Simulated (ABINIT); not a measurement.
# NaCoO2 (R-3m): G0W0 with ABINIT, start to end, part 3 of 3

Aim: the G0W0 gap of NaCoO2 (R-3m) on PBEsol, step by step.

ABINIT 10.8.3; PBEsol and many-body steps on it, plane waves. Known limits of the many-body steps: not at the basis limit; no spin polarisation; d states lean on the start; coarse k mesh.

So far. Step 4 (Empty states on the mesh, 4×4×4 mesh, 47 bands): On this mesh the gap is 0.786 eV. Step 5 (Screening, 4×4×4 mesh, 43 bands, screening to 106.1 eV): Local fields lower ε∞ by 7 %.

### Step 6. Self-energy, 4×4×4 mesh, 43 bands, screening to 106.1 eV

The self-energy is evaluated for the states that the input lists, and the levels follow from it, in one-shot runs by the linearised quasiparticle equation.

This step: G0W0 on PBEsol, plane waves, norm-conserving pseudopotentials.

run.abi

```
acell 3*1.0 Angstrom
rprim 
  1.440684582185 0.831779631315 5.146655142004
  -1.440684582185 0.831779631315 5.146655142004
  0.000000000000 -1.663559262711 5.146655141991
ntypat 3
znucl 11 27 8
natom 4
typat 1 2 3 3
xred 
  0.000000000000 0.000000000000 0.000000000000
  0.500000000000 0.500000000000 0.500000000000
  0.230592940000 0.230592940000 0.230592940000
  0.769407060000 0.769407060000 0.769407060000
pp_dirpath "pseudos"
pseudos "Na.upf, Co.upf, O.upf"
ecut 42
ngkpt 4 4 4
nshiftk 1
shiftk 0 0 0
kptopt 1
chksymbreak 0
istwfk *1
occopt 1
irdwfk 1
optdriver 4
nband 43
gwcalctyp 0
ecutsigx 42
symsigma 1
nkptgw 2
kptgw 
  0.5000000000 0.2500000000 0.2500000000
  0.0000000000 0.0000000000 0.0000000000
bdgw 
  18 21
  17 21
ecuteps 3.9
irdscr 1
ppmodel 1
indata_prefix "in"
outdata_prefix "out"
tmpdata_prefix "tmp"
```

On the command line:

```bash
$ OMP_NUM_THREADS=1 mpirun -n 8 abinit run.abi > log
```

Numbers of over 12 decimals in the logs are rounded to 6 here.

Log:

```text
.Version 10.8.3 of ABINIT. v10.8.2 released Aug 2026.

 Symmetries : space group R-3 m (#166); Bravais hR (rhombohedral)
[... echo of the input left out ...]
== DATASET  1 ==================================================================
-   mpi_nproc: 8, omp_nthreads: 1 (-1 if OMP is not activated)

--- !DatasetInfo
iteration_state: {dtset: 1, }
dimensions: {natom: 4, nkpt: 13, mband: 43, nsppol: 1, nspinor: 1, nspden: 1, mpw: 3268, }
cutoff_energies: {ecut:  42.0, pawecutdg:  -1.0, }
electrons: {nelect:   3.80000000E+01, charge:   0.00000000E+00, occopt:   1.00000000E+00, tsmear:   1.00000000E-02, }

 SIGMA: Calculation of the GW corrections

 Based on a program developped by R.W. Godby, V. Olevano, G. Onida, and L. Reining.
 Incorporated in ABINIT by V. Olevano, G.-M. Rignanese, and M. Torrent.
.Using double precision arithmetic ; gwpc =  8

[... cell and pseudopotentials left out ...]
--------------------------------------------------------------------------------

 ==== K-mesh for the wavefunctions ====
 Number of points in the irreducible wedge :    13
[... list of points left out ...]
 Together with 12 symmetry operations and time-reversal symmetry
 yields    64 points in the full Brillouin Zone.

 ==== Q-mesh for screening function ====
 Number of points in the irreducible wedge :    13
[... list of points left out ...]
 Together with 12 symmetry operations and time-reversal symmetry
 yields    64 points in the full Brillouin Zone.

 vcoul_init : cutoff-mode = AUXILIARY_FUNCTION
 q-points for optical limit:   1
     1)      0.000010    0.000020    0.000030
 setmesh: FFT mesh size selected  =    60x   60x   60
          total number of points  =       216000

 Number of electrons calculated from density =   38.0000; Expected =   38.0000
 average of density, n =  0.152172
 r_s =    1.1620
 omega_plasma =   37.6290 [eV]

 === KS Band Gaps ===
  >>>> For spin  1
   Minimum direct gap =   0.7864 [eV], located at k-point      :   0.5000  0.2500  0.2500
   Fundamental gap    =   0.7864 [eV], Top of valence bands at :   0.5000  0.2500  0.2500
                                       Bottom of conduction at :   0.5000  0.2500  0.2500
 SIGMA fundamental parameters:
 PLASMON POLE MODEL  1
 number of plane-waves for SigmaX                 3179
 number of plane-waves for SigmaC and W             99
 number of plane-waves for wavefunctions          3179
 number of bands                                    43
 number of independent spin polarizations            1
 number of spinorial components                      1
 number of k-points in IBZ                          13
 number of q-points in IBZ                          13
 number of symmetry operations                      12
 number of k-points in BZ                           64
 number of q-points in BZ                           64
 number of frequencies for dSigma/dE                 9
 frequency step for dSigma/dE [eV]                0.25
 number of omega for Sigma on real axis              0
 max omega for Sigma on real axis  [eV]           0.00
 zcut for avoiding poles [eV]                     0.10

 EPSILON^-1 parameters (SCR file):
 dimension of the eps^-1 matrix on file             99
 dimension of the eps^-1 matrix used                99
 number of plane-waves for wavefunctions          3179
 number of bands                                    43
 number of q-points in IBZ                          13
 number of frequencies                               2
 number of real frequencies                          1
 number of imag frequencies                          1

 matrix elements of self-energy operator (all in [eV])

 Perturbative Calculation

--- !SelfEnergy_ee
iteration_state: {dtset: 1, }
kpoint     : [   0.500,    0.250,    0.250, ]
spin       : 1
KS_gap     :    0.786
QP_gap     :    1.753
Delta_QP_KS:    0.966
data: !SigmaeeData |
     Band     E0 <VxcDFT>   SigX SigC(E0)      Z dSigC/dE  Sig(E)    E-E0       E
       18   6.300 -28.470 -36.162   8.407   0.709  -0.411 -27.963   0.507   6.807
       19   6.741 -28.432 -35.734   8.024   0.713  -0.402 -27.917   0.515   7.256
       20   7.528 -26.524 -20.410  -4.090   0.732  -0.367 -25.043   1.481   9.009
       21   8.401 -27.248 -20.860  -4.176   0.724  -0.380 -25.646   1.602  10.002

--- !SelfEnergy_ee
iteration_state: {dtset: 1, }
kpoint     : [   0.000,    0.000,    0.000, ]
spin       : 1
KS_gap     :    2.045
QP_gap     :    3.149
Delta_QP_KS:    1.105
data: !SigmaeeData |
     Band     E0 <VxcDFT>   SigX SigC(E0)      Z dSigC/dE  Sig(E)    E-E0       E
       17   5.588 -28.629 -36.042   8.224   0.697  -0.434 -28.064   0.565   6.153
       18   5.588 -28.629 -36.042   8.224   0.697  -0.434 -28.064   0.565   6.153
       19   6.561 -27.831 -35.332   8.148   0.712  -0.404 -27.371   0.461   7.021
       20   8.605 -27.282 -21.540  -3.580   0.724  -0.382 -25.717   1.565  10.170
       21   8.605 -27.282 -21.540  -3.580   0.724  -0.382 -25.717   1.565  10.170

== END DATASET(S) ==============================================================
================================================================================

 -outvars: echo values of variables after computation  --------
           etotal      0.0000000000E+00
            nband          43
             nkpt          13
          spgroup         166
 [... the other variables as echoed above ...]

 Calculation completed.
```

It took 5.6 s on 8 MPI ranks of Arm Neoverse V2, shared host; peak memory 2.3 GiB.

This step gave:

| Quantity | Value |
| --- | --- |
| G0W0 gap on the points computed | 1.753 eV |
| starting gap on the mesh | 0.7864 eV |
| k of the valence top | 0.5, 0.25, 0.25 |
| k of the conduction bottom | 0.5, 0.25, 0.25 |
| Z at the valence top | 0.713 |
| Z at the conduction bottom | 0.732 |
| least direct G0W0 gap on the computed points | 1.753 eV |

The gap on the mesh goes from 0.79 eV to 1.75 eV, a correction of +0.97 eV.

Limits: finite bands, cutoff and mesh; no spin polarisation; d states lean on the start; coarse k mesh. v1 is the top filled band, c1 the lowest empty one. Levels before and after the correction, in eV, zero at the valence-band top of each column:

```
           conduction bottom  valence top
Kohn-Sham               0.79         0.00
     G0W0               1.75         0.00
```

```
                        level  energy (eV)
Kohn-Sham  (0.5 0.25 0.25) v2       -0.441
Kohn-Sham  (0.5 0.25 0.25) v1        0.000
Kohn-Sham  (0.5 0.25 0.25) c1        0.786
Kohn-Sham  (0.5 0.25 0.25) c2        1.659
     G0W0  (0.5 0.25 0.25) v2       -0.449
     G0W0  (0.5 0.25 0.25) v1        0.000
     G0W0  (0.5 0.25 0.25) c1        1.753
     G0W0  (0.5 0.25 0.25) c2        2.746
```

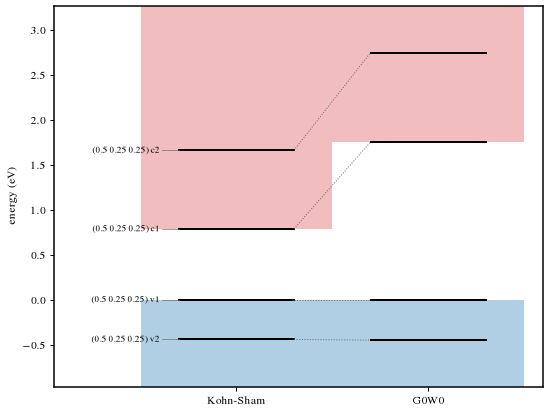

Levels before and after the correction. Shaded: valence and conduction bands.

### Step 7. Where the time went

Times are wall times on 8 MPI ranks of Arm Neoverse V2, shared host, good to a factor of about two.

```
                          step   time  share  memory (GiB)
                  ground state   62 s   50 %          0.94
bands along the symmetry lines   23 s   18 %          0.69
      empty states on the mesh   11 s    9 %          0.64
                     screening   22 s   18 %           3.1
                   self-energy  5.6 s    5 %           2.3
```

### Step 8. Outcome

| Item | Value |
| --- | --- |
| PBEsol gap | 0.77 eV, indirect (only 19 meV under the direct gap) |
| G0W0 gap on the mesh | 1.75 eV |
| GW settings | 4×4×4 mesh, 43 bands, screening to 106.1 eV, Godby-Needs plasmon pole |
| known limits | not at the basis limit; no spin polarisation; d states lean on the start; coarse k mesh |

What this shows: G0W0 moves the gap on the mesh from 0.79 eV to 1.75 eV (+0.97 eV), with Z of 0.71 and 0.73 at the edges. Local fields lower the RPA ε∞ on this mesh from 11.15 to 10.34. Only 2 of the mesh's irreducible points were corrected, so a valley elsewhere could overtake. The dearest step here is «ground state». Bands and cutoff are finite, so the gap is not at the basis limit. The miss can reach some tenths of an eV and take either sign; the mesh is an error of its own. In the G0W0 run levels were corrected at 2 k points alone, so a gap called «on the mesh» is the least over those, and an edge elsewhere would be missed. The 4×4×4 mesh is coarse for this cell, which bears on the long-range parts of exchange and screening. The runs have no spin polarisation. For a closed low-spin shell that is the natural state; where a d or f shell is open it is a constraint, and the gap is then not the crystal's own. With d states at the gap, one-shot GW leans hard on its start.

[Paths, hosts, dates, memory and timing lines, banners, echoed tables and standing remarks are left out of the program output.]

[Logs are printed without paths, hosts, clocks, repeated set-up lines and the standing remarks that a program may print on its own settings, such as how far it seeks lower states.]

[Runs of the session that timed out or met a known fault of the program may be left out.]

[Hosts, paths, dates, database ids (printed as entryN), source tags and the programs' standing remarks are cut or masked in the printed files.]

[G0W0 gaps are taken among the corrected bands and points alone; a level outside them can change the order at an edge.]

[Where the unnamed code stands beside ABINIT at settings called matched, ABINIT's density can come from a denser mesh and the files from another edition; pairs whose starting gaps differed by over 0.03 eV were left out, so agreement reads better than it is.]
